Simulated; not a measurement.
# Starting-point dependence of the GW gap of B2O3 (Cmc2_1)

How much of the starting functional survives in the G0W0 gap of B2O3 (Cmc2_1)?

Main program and level: unnamed code; G0W0 on several functionals, plane waves, PAW.

**1. The structure**

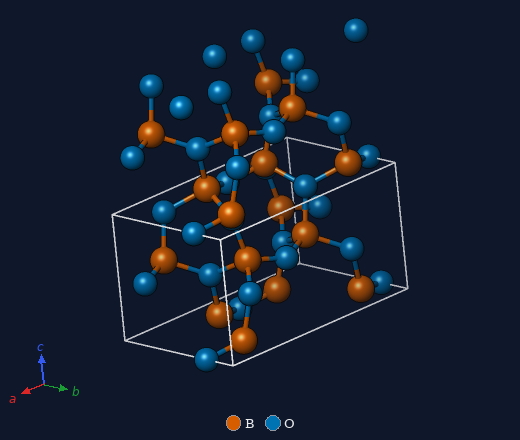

The cell as given, slightly off an axis (boron orange, oxygen blue). 1×1×2 cells are drawn. This picture shows the conventional cell, with its axes. Bonds to atoms that aren't drawn are left out. Some periodic images of atoms are drawn too.

The cell and positions are those that the Materials Project relaxed with its own functionals (PBE, PBE+U or r2SCAN), kept fixed.

**2. G0W0 on LDA**

Now the one-shot GW correction: screening in the RPA, then the self-energy of the levels asked for. This step takes PAW set soft_1 files.

This step: G0W0 on LDA, plane waves, PAW; PAW set soft_1.

Input file input.yaml:

```yaml
crystal:
  lattice:
    - [3.9086529575, -2.3092248122, 0.0]
    - [3.9086529575, 2.3092248122, 0.0]
    - [0.0, 0.0, 4.1334285]
  atoms:
    - { symbol: B, position: [0.32444873, 0.00555993, 0.43220547] }
    - { symbol: B, position: [0.67555127, 0.99444007, 0.93220547] }
    - { symbol: B, position: [0.00555993, 0.32444873, 0.93220547] }
    - { symbol: B, position: [0.99444007, 0.67555127, 0.43220547] }
    - { symbol: O, position: [0.24511893, 0.75488107, 0.49981437] }
    - { symbol: O, position: [0.75488107, 0.24511893, 0.99981437] }
    - { symbol: O, position: [0.66052302, 0.92112219, 0.58158635] }
    - { symbol: O, position: [0.33947698, 0.07887781, 0.08158635] }
    - { symbol: O, position: [0.92112219, 0.66052302, 0.08158635] }
    - { symbol: O, position: [0.07887781, 0.33947698, 0.58158635] }
kpoints:
  mp_grid: { grid: [6, 6, 6] }
hamiltonian:
  xc: lda
  pseudopotentials: { kind: paw, paw: { folder: soft_1 }, xc_functional: pbe }
scf:
  occupations: { method: fixed }
gw:
  n_empty_bands: 190
  ecut_chi: 108
  qp_bands: [v3, c3]
  qp_kpoints: band_edges
  screening: { model: contour_deformation }
```

On the command line:

```console
> dft run input.yaml --threads 3 --pin off --max-ram 92160MiB --backend cuda --events-out ev --progress --plain --runs-dir out --devices 1 --max-vram 13GiB
```

Numbers of over 12 decimals in the logs are rounded to 6 here.

The log of the run:

```text
GPUs: using 1 of 1 available (devices: 1).
Engine: dft, x86_64-unknown-linux-gnu
Pseudopotentials: kind: paw
Pseudopotential: B, paw, valence charge 3, recommended cutoff 420 eV (normal), soft_1/B.paw
Pseudopotential: O, paw, valence charge 6, recommended cutoff 420 eV (normal), soft_1/O.paw
Functional definition: SPW92
  exchange = slater_x
  correlation = pw_c
device memory: the entry about to start is reckoned to put 1.9 GiB on a device that reports 28.1 GiB free (of which the cap on the GPU budget leaves the run 13.0 GiB)
GPU FFT provider: cuFFT
GPU libraries: cuBLAS 13.8.2, cuFFT 12.4.0, cuSOLVER 12.3.4
Crystal: 10 atoms, lattice volume = 74.616 Å³
Basis set: ecut = 420 eV, 1459 PW (Γ)
Bands: 34, of which v1, the nominal top of the filled ones, is band 24 counted from 1 (23 counted from 0)
Symmetry: 4 space group operations
Space group: Cmc21 (ITA 36), of the structure as read, at distance tolerance 4.2e-5 Å
k-points: 52 of 216 (time reversal used)
Non-local potential: B, projectors of the file, l = 0: 2, l = 1: 2, l = 2: 1
Non-local potential: O, projectors of the file, l = 0: 2, l = 1: 2, l = 2: 1
PAW form: soft (Blöchl's): semilocal exchange-correlation on the pseudo side does not see the compensation charge
PAW frozen core: B, regenerated for the run's functional, and the local potential with it (the file was generated under x = pbe(κ = 0.804, μ = 0.219515), c = pbe(β = 0.066725))
PAW frozen core: O, regenerated for the run's functional, and the local potential with it (the file was generated under x = pbe(κ = 0.804, μ = 0.219515), c = pbe(β = 0.066725))
PAW one-centre angular grid: B, 110 points (default); XC on 64 Gauss nodes
PAW one-centre angular grid: O, 110 points (default); XC on 64 Gauss nodes
Initial density: superposition of atomic densities (chi_scale 0.1, normalization cell, long waves kept (reshape's long-wave potential 0.03 eV rms))
Initial wavefunctions: pseudopotential atomic-orbital guess
GPU buffer pool allocated for 30720 grid points (all kernels)
GPU transforms: local potential and band sums: pruned to the plane-wave sphere, on 32×32×27
Functional: x = slater, c = lda
SCF iter   1: F=—  HF=-3943.493559 eV  |F-HF|=—  |Δ(HF+E_count)|=         —  Δρ=1.30e-1  dr2=9.48e0  ethr=3.10e-3  ⟨swp⟩=5.1  Hψ=6712  notcnv=0  defer=376
preconditioner: auto → Resta (q_TF=auto, 2.535 Å⁻¹)  ε∞=3.2  [insulator: Δε(μ)=9.662 eV  Ē_g=20.026 eV  n_scr=20 (ndim 8)  ℏωp=29.8 eV  f_vac=0.007  ε∞_Penn≈3.2]
SCF iter   2: F=—  HF=-3940.848971 eV  |F-HF|=—  |Δ(HF+E_count)|=    2.64e0  Δρ=4.76e-2  dr2=9.08e-1  ethr=3.10e-3  ⟨swp⟩=2.3  Hψ=3819  notcnv=0  defer=376
SCF iter   3: F=—  HF=-3940.616231 eV  |F-HF|=—  |Δ(HF+E_count)|=   2.33e-1  Δρ=2.04e-2  dr2=2.00e-1  ethr=1.89e-3  ⟨swp⟩=2.0  Hψ=2286  notcnv=0  defer=410
SCF iter   4: F=—  HF=-3940.559469 eV  |F-HF|=—  |Δ(HF+E_count)|=   5.68e-2  Δρ=2.81e-3  dr2=3.02e-3  ethr=4.18e-4  ⟨swp⟩=2.7  Hψ=2869  notcnv=0  defer=413
SCF iter   5: F=—  HF=-3940.559813 eV  |F-HF|=—  |Δ(HF+E_count)|=   3.44e-4  Δρ=1.23e-3  dr2=5.95e-4  ethr=6.29e-6  ⟨swp⟩=2.2  Hψ=3119  notcnv=0  defer=416
SCF iter   6: F=—  HF=-3940.559856 eV  |F-HF|=—  |Δ(HF+E_count)|=   4.29e-5  Δρ=1.77e-4  dr2=2.06e-5  ethr=1.24e-6  ⟨swp⟩=2.1  Hψ=2573  notcnv=0  defer=414
SCF iter   7: F=—  HF=-3940.559864 eV  |F-HF|=—  |Δ(HF+E_count)|=   7.90e-6  Δρ=2.88e-5  dr2=6.65e-7  ethr=4.29e-8  ⟨swp⟩=2.5  Hψ=2845  notcnv=0  defer=258
SCF iter   8: F=-3940.559864 eV  HF=-3940.559864 eV  |F-HF|=1.70e-9  |Δ(HF+E_count)|=   3.36e-7  Δρ=5.52e-6  dr2=2.04e-8  ethr=2.08e-10  ⟨swp⟩=10.6  Hψ=7135  notcnv=0
SCF 1 converged in 8 iterations: F = -3940.559864 eV  dr2 = 2.04e-8
  greatest PAW one-centre occupation: 0.855 electrons in one spin orbital (limit 2), on the O atom at site 5 (counted from 0), in its partial waves of l = 0
device memory: the entry about to start is reckoned to put 2.0 GiB (of the 2.2 GiB reckoned in all, the device holds 0.2 GiB already) on a device that reports 28.2 GiB free (of which the cap on the GPU budget leaves the run 12.8 GiB)
NSCF: frozen V_eff on 52 k-points, pencils in batches of 32, up to order 136
the band table was solved once the SCF had ended and its energy, with any forces and stress, was formed, with the checks that follow a solve (7274 applications of the Hamiltonian). They found nothing against the state; the energy, forces and stress were not computed again (output.eigenvalues in the input reference)
device memory: the entry about to start is reckoned to put 4.6 GiB on a device that reports 28.1 GiB free (of which the cap on the GPU budget leaves the run 13.0 GiB)
NSCF: frozen V_eff on 52 k-points
G₀W₀ screening: q 1/52
[... further progress lines ...]
device memory: the entry about to start is reckoned to put 0.4 GiB on a device that reports 36.6 GiB free (of which the cap on the GPU budget leaves the run 13.0 GiB)
NSCF: frozen V_eff on 1 k-points
device memory: the entry about to start is reckoned to put 0.4 GiB on a device that reports 36.6 GiB free (of which the cap on the GPU budget leaves the run 13.0 GiB)
NSCF: frozen V_eff on 1 k-points
SCF converged after 8 iterations
Free energy (F): -3940.559864 eV
Harris-Foulkes:  -3940.559864 eV  (|F-HF|=1.70e-9)
Internal energy: -3940.559864 eV  (E = F + TS)
E sigma→0 (E₀):  -3940.559864 eV
Fermi energy:    5.576139 eV
--- Per-component energies (eV) ---
  E_band       = -121.886817
  E_kinetic    = 1219.435573
  E_local      = -2405.197335  (includes V_loc(G=0)·N_el)
  E_nonlocal   = 363.162775
  E_hartree    = 841.541277
  E_xc         = -550.738677
  E_vxc        = -694.503096  (∫ρ·V_xc dr)
  E_paw        = -1206.389635  (= ΣΔE_a)
  E_vpaw       = -287.873285  (= ΣTr[D̂ρ^β])
  E_aug_tail   = 0.005058  (compensation charges beyond the density's cutoff)
  E_ewald      = -2203.143767
  E_core_change = 0.764866  (= ΣΔE_core)
  E_smearing   = -0.000000  (= −TS)
  E_closure    = -0.000000  (closes the sum)
  Σ components = -3940.559864   (vs F -3940.559864, Δ=0.00e0)
--- Band table (eV; the first three rows and the last of 52) ---
  k-point 0: bands = [... 20 lower, 4.1366, 4.9244, 5.2559, 5.2843, 13.9641, 14.5255, 15.0457, 15.8887, ... 6 higher]
  k-point 1: bands = [... 20 lower, 4.4982, 4.5963, 5.2742, 5.3707, 14.4204, 14.7654, 15.2256, 15.7335, ... 6 higher]
  k-point 2: bands = [... 20 lower, 4.5565, 4.8273, 5.3336, 5.5375, 14.8512, 14.8831, 15.3682, 15.4247, ... 6 higher]
  k-point 51: bands = [... 20 lower, 4.2808, 4.2808, 5.0317, 5.0317, 14.7992, 14.7992, 15.0182, 15.0182, ... 6 higher]
--- G₀W₀: contour deformation, 5 samples at zero and on the imaginary axis and 2 off it, 216 q-points, 190 empty bands' worth ---
  eigenvalues of the whole cell's RPA ε∞ on this k-mesh (on a slab, of 1 + 4πα/V) = 2.9095, 2.9536, 3.0562; static W/v taken at q = 0 is 0.336391
  gw.qp_kpoints: band_edges: 52 of 52 stored k-points solved, in 1 pass; an edge of the gap read off the rows below is read off those points alone
    ik  band        ε_KS         Σx   Σc(E_QP)       V_xc       Z   E_QP_lin       E_QP  E_QP is
     0    22      4.9244   -26.8572     4.4253   -21.2620  0.8170     3.7461     3.7546  root
     0    23      5.2559   -26.9106     4.6590   -20.9571  0.8144     3.9504     3.9614  root
     0    24      5.2843   -26.9715     4.4284   -21.3423  0.8146     4.0743     4.0836  root
     0    25     13.9641    -8.5874    -4.1989   -14.2730  0.8632    15.4606    15.4508  root
     0    26     14.5255    -7.4730    -4.6663   -14.1705  0.8548    16.5771    16.5568  root
     0    27     15.0457    -7.0227    -4.7362   -13.6961  0.8572    17.0015    16.9828  root
     1    22      4.5963   -26.0074     4.3923   -20.3370  0.8151     3.3072     3.3182  root
     1    23      5.2742   -26.9725     4.4626   -21.2903  0.8143     4.0449     4.0546  root
     1    24      5.3707   -27.1921     4.7003   -21.2165  0.8142     4.0848     4.0954  root
     1    25     14.4204    -8.8079    -4.1924   -14.5490  0.8611    15.9800    15.9691  root
     1    26     14.7654    -7.5401    -4.6986   -14.2680  0.8543    16.8153    16.7947  root
     1    27     15.2256    -7.5678    -4.8669   -14.4430  0.8529    17.2548    17.2339  root
     2    22      4.8273   -26.9500     4.5118   -21.2328  0.8158     3.6125     3.6218  root
     2    23      5.3336   -27.1559     4.6006   -21.3008  0.8137     4.0688     4.0791  root
     2    24      5.5375   -27.4962     4.6976   -21.5680  0.8142     4.2973     4.3070  root
     2    25     14.8512    -8.9224    -4.9837   -15.9602  0.8493    16.9271    16.9053  root
     2    26     14.8831    -8.7433    -4.9987   -15.7893  0.8489    16.9524    16.9305  root
     2    27     15.3682    -7.7810    -4.8071   -14.6239  0.8527    17.4256    17.4040  root
     3    22      4.7384   -26.5527     4.4545   -20.8543  0.8153     3.4843     3.4945  root
     3    23      5.5294   -27.5223     4.6779   -21.6221  0.8141     4.2975     4.3070  root
     3    24      5.5294   -27.5223     4.6779   -21.6221  0.8141     4.2975     4.3070  root
     3    25     14.4113    -8.8095    -4.9169   -15.7070  0.8515    16.4114    16.3918  root
     3    26     14.4113    -8.8095    -4.9169   -15.7070  0.8515    16.4114    16.3918  root
     3    27     16.0393    -9.4591    -4.9526   -16.4820  0.8457    18.1332    18.1096  root
[...]
50    26     14.7836    -8.7686    -4.9133   -15.8015  0.8504    16.9260    16.9032  root
    50    27     15.3018    -8.9301    -4.8151   -15.7852  0.8497    17.3633    17.3418  root
    51    22      4.2808   -27.2825     4.8143   -21.2106  0.8153     3.0132     3.0232  root
    51    23      5.0317   -26.7264     4.5835   -20.8554  0.8127     3.7329     3.7441  root
    51    24      5.0317   -26.7264     4.5835   -20.8554  0.8127     3.7329     3.7441  root
    51    25     14.7992    -8.7629    -4.8356   -15.7171  0.8511    16.9404    16.9178  root
    51    26     14.7992    -8.7629    -4.8356   -15.7171  0.8511    16.9404    16.9178  root
    51    27     15.0182    -9.2997    -4.7885   -16.1318  0.8487    17.0832    17.0618  root
```

The job ended after 91 s (1 × NVIDIA H100 80GB HBM3 (shared by 6 runs) with 3 threads of AMD EPYC 7R13 (Zen 3), shared host; peak memory 1.7 GiB; 2.7 min of CPU time).

In the SCF lines HF is the Harris–Foulkes energy and dr2 the Hartree energy of the density residual, in eV; the loop may stop once dr2 is under the threshold and the program's other checks hold. Hψ counts applications of the Hamiltonian.

This step gave:

```
bands summed                                 : 214
RPA ε∞ on this mesh (eigenvalues)            : 2.910, 2.954, 3.056
plane waves in the screening matrix          : 191
q-points in the mesh                         : 216
G0W0 gap on the mesh                         : 11.09 eV
k of the valence top                         : 0.1667, -0.1667, 0.3333
k of the conduction bottom                   : 0, 0, 0
starting gap on the mesh                     : 8.388 eV
Z at the valence top                         : 0.8142
Z at the conduction bottom                   : 0.8632
least direct G0W0 gap on the computed points : 11.37 eV
```

The gap on the mesh goes from 8.39 eV to 11.09 eV, a correction of +2.70 eV. Between the two edge states, bare exchange in place of the xc potential would open the gap by 11.53 eV, and correlation takes back 8.83 eV.

(Part 1 of 2 ends here.)

[Paths, hosts, dates, memory and timing lines, banners, echoed tables and standing remarks are left out of the program output.]

[Logs are printed without paths, hosts, clocks, repeated set-up lines and the standing remarks that a program may print on its own settings, such as how far it seeks lower states.]

[Runs of the session that timed out or met a known fault of the program may be left out.]

[Cells called generated may have been cut or substituted from an entry of the Crystallography Open Database or the Materials Project.]

[Hosts, paths, dates, database ids (printed as entryN), source tags and the programs' standing remarks are cut or masked in the printed files.]
